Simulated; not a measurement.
# Pb: Eliashberg function

Pb (space group P6₃/mmc, No. 194), with a = 3.476 Å and c = 5.679 Å. Computed with PBEsol: phonons by linear response on 3 × 3 × 2 wavevectors and couplings interpolated to a 24 × 24 × 12 mesh, at the computed lattice constants.

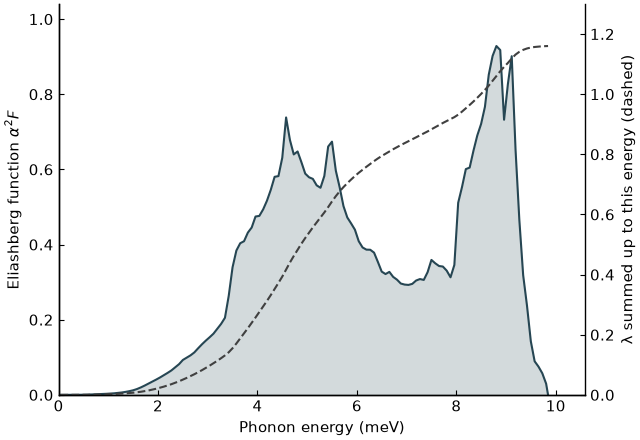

α²F counts the phonons at each energy, weighted by how strongly they scatter electrons at the Fermi level; λ is twice the integral of α²F(ω)/ω. The dashed line ends at λ = 1.16. Half of it comes from phonons under 5.2 meV, although α²F peaks at 8.8 meV: each phonon counts with one over its energy. The logarithmic mean of the phonon energies, weighted by the coupling, is 5.2 meV. With μ* = 0.1 for the Coulomb repulsion the Allen–Dynes formula turns these numbers into a superconducting transition near 5.5 K, an estimate that depends strongly on λ and μ*. Halving the mesh of the coupling within this run changes λ by 4 %, so it is settled no better than that.

Spin–orbit coupling is left out; with Pb in the crystal it can change these values noticeably.

Pb normally takes another structure (Fm3̄m).

The underlying crystal structure is not the ambient form of Pb, or its cell was measured under non-ambient conditions.

Measured cost: 6.4 min on 4 threads of Arm Neoverse V2, shared host (DFPT phonons and electron-phonon coupling, PBEsol, Pb, 2 atoms, k-mesh 12×12×6, cutoff 420 eV, q-mesh 3×3×2, dense mesh 24×24×12).
